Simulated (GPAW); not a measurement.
Two runs for the Ni K edge of atom 1 in TiNi (P-1). Run A: GPAW, LDA, excited-electron core hole (neutral cell), 16-atom cell with 6.3 Å between holes, 3×3×3 k points, dipole transitions, Gaussian full width 1.44 eV up to 4 eV, rising linearly to 3.5 eV at 25 eV. Run B differs in one choice.

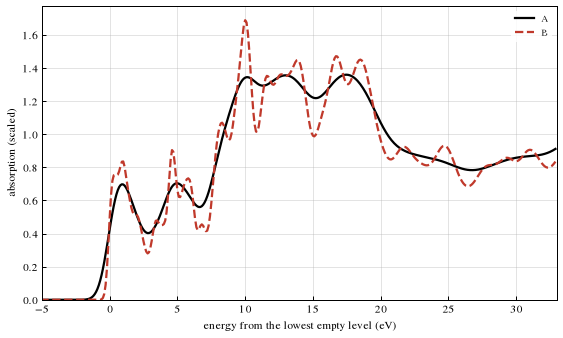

Energy from the lowest empty level; intensity scaled to a mean of 1 over the first 20 eV.

What was changed?
a) the plane-wave cutoff
b) the k mesh of the spectrum
c) the volume of the cell
d) the broadening

(d): run B changes the broadening from Gaussian full width 1.44 eV up to 4 eV, rising linearly to 3.5 eV at 25 eV to Gaussian full width 0.5 eV up to 4 eV, rising linearly to 1.5 eV at 25 eV. The scaled spectrum changes by 11 % r.m.s. Another feature, at 10.0 eV (1.69), becomes the highest below 24 eV; the one at 17.5 eV (1.36) is now at 16.7 eV (1.47). Other settings could leave a like mark; this is the one that was changed.

What the underlying runs cost (GPAW, LDA, spin-polarised, TiNi, cutoff 430 eV), all on 4 MPI ranks of Intel Xeon 6975P-C (Granite Rapids), shared host:

| run | atoms | k-mesh | spectrum's k-mesh | empty bands | core hole | runs | wall time |
| --- | --- | --- | --- | --- | --- | --- | --- |
| SCF | 4 | 7×5×5 | – | – | – | 1 | 24 s |
| core-level spectrum | 16 | 3×3×3 | 3×3×3 | 212 | XCH | 2 | 5.8 to 5.9 min each |

[Hosts, paths, dates, database ids (printed as entryN), source tags and the programs' standing remarks are cut or masked in the printed files.]

[Lists of maxima count a maximum above −3 eV only where it reaches 4 % of the highest in the window and stands out from its surroundings by 2 % of it (1.5 % where it reaches 55 %); shoulders and weaker maxima are passed over, and of the rest the first, up to two pre-edge ones and the few strongest are named.]
